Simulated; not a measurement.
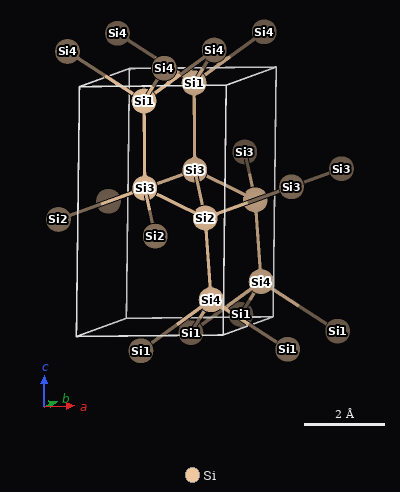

The structure (ball-and-stick view of the cell of the calculation, set on other vectors, repeated 1 × 2 × 1, seen slightly off an axis; neighbours outside the cell are drawn fainter; atoms are numbered from 1 in the order of the input). Near neighbours in the crystal (not all of them lie inside the picture): Si has 4 Si at 2.08 to 2.61 Å.

## Si: single-point calculation

- system: Si (P1, 4 atoms in the cell)
- method: DFT PBE, scalar-relativistic, plane waves, PAW, no spin polarisation

The structure derives from a Materials Project entry. It belongs to a series of runs on one base structure; here: all atoms moved at random (sigma 0.1 A a component), cell strained at random (sigma 0.01). Figures and captions count atoms from 1; the log counts them from 0 in places.

Input file:
```yaml
crystal:
  lattice:
    - [3.8548945576, -0.0614098655, 0.0729173352]
    - [-1.9806297824, 3.3232586668, -0.0600577067]
    - [0.1205106917, -0.0450358619, 6.3353472313]
  atoms:
    - { symbol: Si, position: [0.3425178063, 0.6697327837, 0.0830103007] }
    - { symbol: Si, position: [0.6987740535, 0.3543401427, 0.5770026527] }
    - { symbol: Si, position: [0.3002606812, 0.6723040302, 0.4357404228] }
    - { symbol: Si, position: [0.658447459, 0.3036230434, 0.9042466238] }
basis:
  ecutwfc: 420
kpoints:
  mp_grid: { grid: [12, 12, 6] }
hamiltonian:
  xc: pbe
scf:
  occupations: { method: gaussian, width: 0.05 }
output:
  forces: true
  stress: true
  eigenvalues: true
  write_density: true
  write_potential: true
  elf: true
  volumetric_format: npy
```

Machine: 2 threads of Intel Xeon @ 2.70GHz, 189 GiB of memory available, shared host.

Command:
```bash
dft run input.yaml --threads 2 --pin off --max-ram 5120MiB --backend cpu --events-out ev --progress --plain --runs-dir out
```

The program's output:
```
Engine: dft, x86_64-unknown-linux-gnu
Pseudopotentials: kind: paw
Pseudopotential: Si, paw, valence charge 4, recommended cutoff 420 eV (normal), Si.paw
Functional definition: PBE
  parameter kappa = 0.804
  parameter beta = 0.06672455060314922
  exchange = pbe_x(kappa = kappa, mu = beta*pi^2/3)
  correlation = pbe_c(beta = beta)
Crystal: 4 atoms, lattice volume = 80.358 Å³
Basis set: ecut = 420 eV, 1587 PW (Γ), exchange–correlation on 54×54×90 points (8 copies of the dense FFT grid, shifted against one another)
Bands: 12, of which v1, the nominal top of the filled ones, is band 8 counted from 1 (7 counted from 0)
Symmetry: 1 space group operations
Space group: P1 (ITA 1), of the structure as read, at distance tolerance 4.3e-5 Å
k-points: 436 of 864 (time reversal used)
Non-local potential: Si, projectors of the file, l = 0: 2, l = 1: 2, l = 2: 2
PAW form: soft (Blöchl's): semilocal exchange-correlation on the pseudo side does not see the compensation charge
PAW one-centre angular grid: Si, 110 points (default); XC on 64 Gauss nodes
Initial density: superposition of atomic densities (neutral atoms: chi_scale 0, normalization atom), corrected by the library's trained network
Initial wavefunctions: pseudopotential atomic-orbital guess
Functional: x = pbe(κ = 0.804, μ = 0.2195149727645171), c = pbe(β = 0.06672455060314922)
SCF iter   1: F=—  HF=-2541.770668 eV  |F-HF|=—  |Δ(HF+E_count)|=         —  Δρ=1.80e-3  dr2=5.75e-3  ethr=1.77e-3  ⟨swp⟩=6.4  Hψ=39534  notcnv=0
preconditioner: auto → Kerker (q_TF=auto, 2.085 Å⁻¹)  [metal: Δε(μ)=0.028 eV  Ē_g=7.719 eV  σ=0.050 eV  W_gap=0.31  n_scr=12 (ndim 8)  ℏωp=16.6 eV  f_vac=0.000  D(μ)=0.48/eV (n_scr^D=2)]
SCF iter   2: F=—  HF=-2541.771235 eV  |F-HF|=—  |Δ(HF+E_count)|=   5.67e-4  Δρ=1.06e-3  dr2=2.22e-3  ethr=3.60e-5  ⟨swp⟩=1.5  Hψ=9649  notcnv=0
SCF iter   3: F=—  HF=-2541.771421 eV  |F-HF|=—  |Δ(HF+E_count)|=   1.85e-4  Δρ=2.24e-4  dr2=1.42e-4  ethr=1.39e-5  ⟨swp⟩=2.3  Hψ=7666  notcnv=0
SCF iter   4: F=—  HF=-2541.771433 eV  |F-HF|=—  |Δ(HF+E_count)|=   1.23e-5  Δρ=8.27e-5  dr2=1.12e-5  ethr=8.89e-7  ⟨swp⟩=2.2  Hψ=7466  notcnv=0
SCF iter   5: F=—  HF=-2541.771438 eV  |F-HF|=—  |Δ(HF+E_count)|=   5.20e-6  Δρ=2.17e-5  dr2=5.43e-7  ethr=7.01e-8  ⟨swp⟩=2.5  Hψ=8486  notcnv=0
SCF iter   6: F=-2541.771438 eV  HF=-2541.771438 eV  |F-HF|=1.71e-8  |Δ(HF+E_count)|=   2.44e-7  Δρ=5.10e-6  dr2=3.69e-8  ethr=6.25e-10  ⟨swp⟩=10.7  Hψ=43945  notcnv=0
SCF 1 converged in 6 iterations: F = -2541.771438 eV  dr2 = 3.69e-8
  greatest PAW one-centre occupation: 0.650 electrons in one spin orbital (limit 2), on the Si atom at site 1 (counted from 0), in its partial waves of l = 0
SCF converged after 6 iterations
Free energy (F): -2541.771438 eV
Harris-Foulkes:  -2541.771438 eV  (|F-HF|=1.71e-8)
Internal energy: -2541.770796 eV  (E = F + TS)
E sigma→0 (E₀):  -2541.771117 eV
Entropy (-TS):   -0.000642 eV (-0.161 meV/atom)
Fermi energy:    6.751300 eV
--- Per-component energies (eV) ---
  E_band       = 17.298119
  E_kinetic    = 162.377602
  E_local      = -115.380518  (includes V_loc(G=0)·N_el)
  E_nonlocal   = 105.185936
  E_hartree    = 31.156920
  E_xc         = -220.968463
  E_vxc        = -187.196436  (∫ρ·V_xc dr)
  E_paw        = -2051.289555  (= ΣΔE_a)
  E_vpaw       = -10.002345  (= ΣTr[D̂ρ^β])
  E_aug_tail   = 0.000025  (compensation charges beyond the density's cutoff)
  E_ewald      = -452.852742
  E_smearing   = -0.000642  (= −TS)
  E_closure    = 0.000000  (closes the sum)
  Σ components = -2541.771438   (vs F -2541.771438, Δ=0.00e0)
--- Forces (eV/Å), atoms counted from 1 ---
  atom   1  Si    -0.08695557    -0.75577856    -3.12252449
  atom   2  Si    -3.00002212    -0.98567579    -3.48343051
  atom   3  Si     3.00817560     1.22454076     0.71133878
  atom   4  Si     0.07879004     0.51691979     5.89461738
  max |Σ_I F_I| component: 1.21e-5 eV/Å
--- Stress (GPa, compression-positive) ---
       -0.183871       5.911907      -5.984256
        5.911907      -0.045705      -3.623767
       -5.984256      -3.623768      16.743127
  P = ⅓ Tr σ = 5.5045 GPa (55.045 kbar)
--- Band table (eV; the first three rows and the last of 436) ---
  k-point 0: bands = ["-5.9439", "-3.0765", "-1.7532", "4.4487", "4.9888", "5.4214", "7.1277", "7.1496", "7.5029", "7.8775", "8.4749", "9.1203"]
  k-point 1: bands = ["-5.8602", "-3.5939", "-1.0682", "4.1755", "4.7257", "5.4306", "6.8680", "6.9099", "7.6168", "8.0273", "8.7353", "9.5375"]
  k-point 2: bands = ["-5.6288", "-4.2947", "0.1445", "2.9731", "4.7368", "5.6006", "6.4368", "6.5438", "7.8568", "8.2776", "9.1291", "9.2092"]
  k-point 435: bands = ["-3.9315", "-2.9213", "-0.4615", "-0.1981", "3.1159", "3.4230", "4.0871", "4.9236", "7.0970", "7.3338", "8.1113", "8.7729"]
```

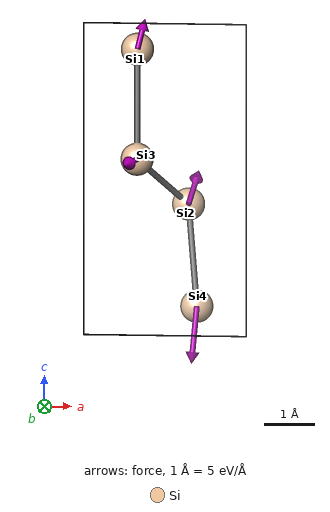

Forces on the atoms as pink arrows (ball-and-stick view of the cell of the calculation, set on other vectors, along the b axis; atoms are numbered from 1 in the order of the input). The largest act on Si4 (5.92 eV/Å); Si2 (4.70 eV/Å); Si3 (3.32 eV/Å); Si1 (3.21 eV/Å). The geometry is not a stationary point of this energy.

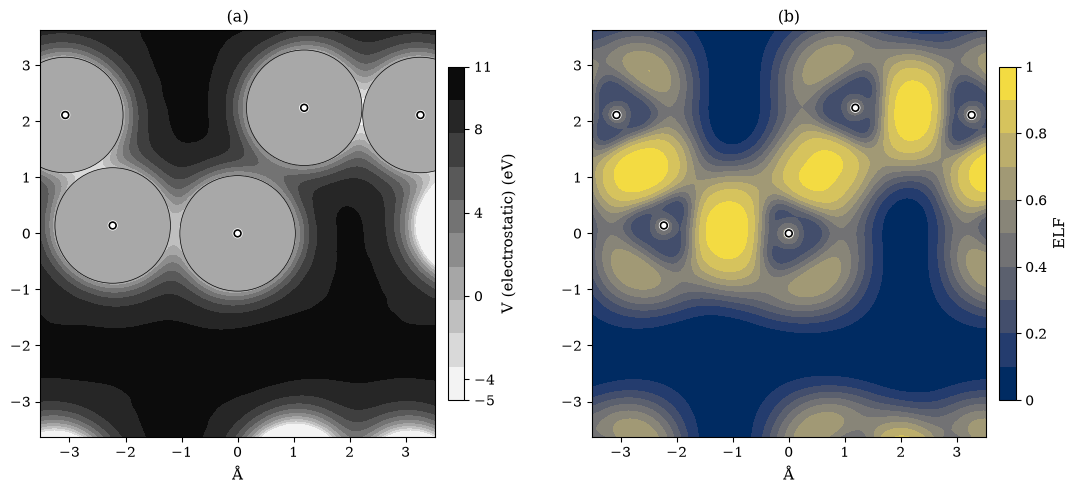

(a) electrostatic potential (local pseudopotential plus Hartree) felt by an electron; (b) ELF on the (11̄0) plane of the conventional cell. Circles mark the nuclei in the plane (Si). Grey discs, where drawn, cover atomic cores. Si–Si (2.08 Å): the ELF peaks at about 0.95 between the atoms (localised, shared-pair bonding). Si–Si (2.15 Å): the ELF peaks at about 0.95 between the atoms, as expected for localised, shared-pair bonding. Si–Si (2.23 Å): the ELF peaks at about 0.95 between the atoms, which marks localised, shared-pair bonding. Outside the cores the potential energy rises away from the atoms and is highest about 2.2 Å from the nearest atoms; outside the discs it spans about 15 eV, and its zero is arbitrary. In a PAW calculation such maps are meaningful between the atoms, not at the nuclei.

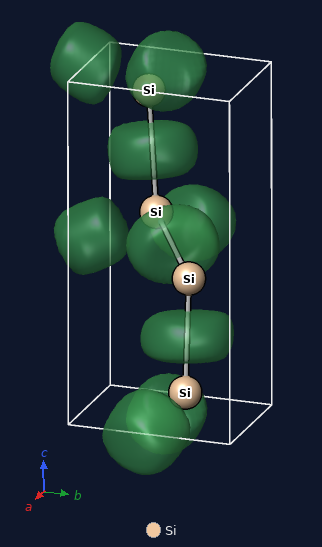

Isosurface of the electron localisation function at 0.75 (green), seen slightly off an axis. Only the valence region is drawn (cores and ρ < 0.01 e/Å³ removed). Sticks mark near contacts. The outline is the cell set on symmetry axes. Values along the shortest contacts: Si–Si (2.08 Å): the ELF peaks at about 0.95 between the atoms, as expected for localised, shared-pair bonding.

Summary:

| quantity | value |
| --- | --- |
| outcome | converged |
| space group (tolerance 0.01 Å) | P1 (1) |
| electrons treated | 16 |
| free energy | −2541.7714 eV |
| Fermi energy | 6.751 eV |
| gap on the k-point mesh | none (metallic) |
| pressure | 5.50 GPa |
| largest force (length of the vector) | 5.918 eV/Å |
| wall time | 32 s (CPU time 63 s) |
| peak memory | 0.77 GiB |
